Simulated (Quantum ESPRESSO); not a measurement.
# Structure of BAs

BAs (space group P6₃mc, No. 186), a = 3.341 Å and c = 5.531 Å. Cell and atoms were relaxed with LDA in Quantum ESPRESSO.

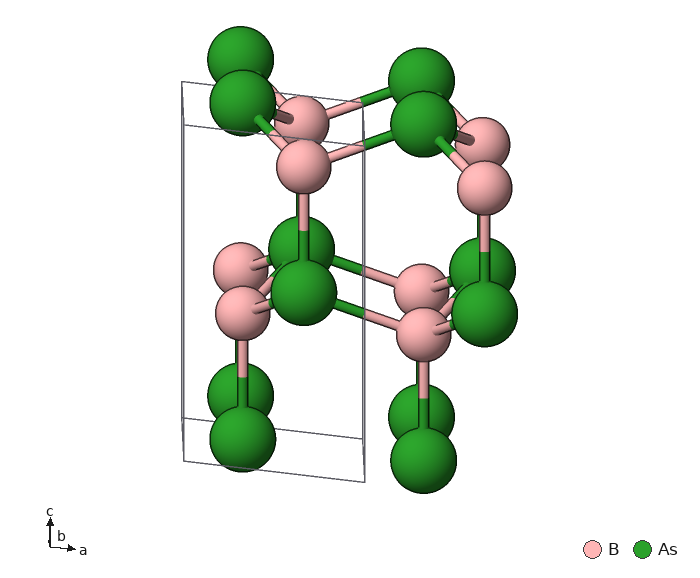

The frame is the conventional cell.

Around each B lie four As, at the corners of a tetrahedron, 2.05–2.07 Å away. Each As has four B neighbours, 2.05–2.07 Å away, at the corners of a tetrahedron. The bonds link all atoms into one three-dimensional net.

The conventional cell holds 2 formula units in 53.5 Å³, which makes a density of 5.33 g/cm³. BAs normally takes another structure (F4̄3m).

The run (Quantum ESPRESSO's pw.x, cell relaxation, LDA, BAs, 4 atoms, k-mesh 9×9×4, cutoff 40 Ry) took 20 s on 4 MPI ranks of Intel Xeon Platinum 8488C (Sapphire Rapids), shared host.

[This study's Quantum ESPRESSO runs used version 7.5.]
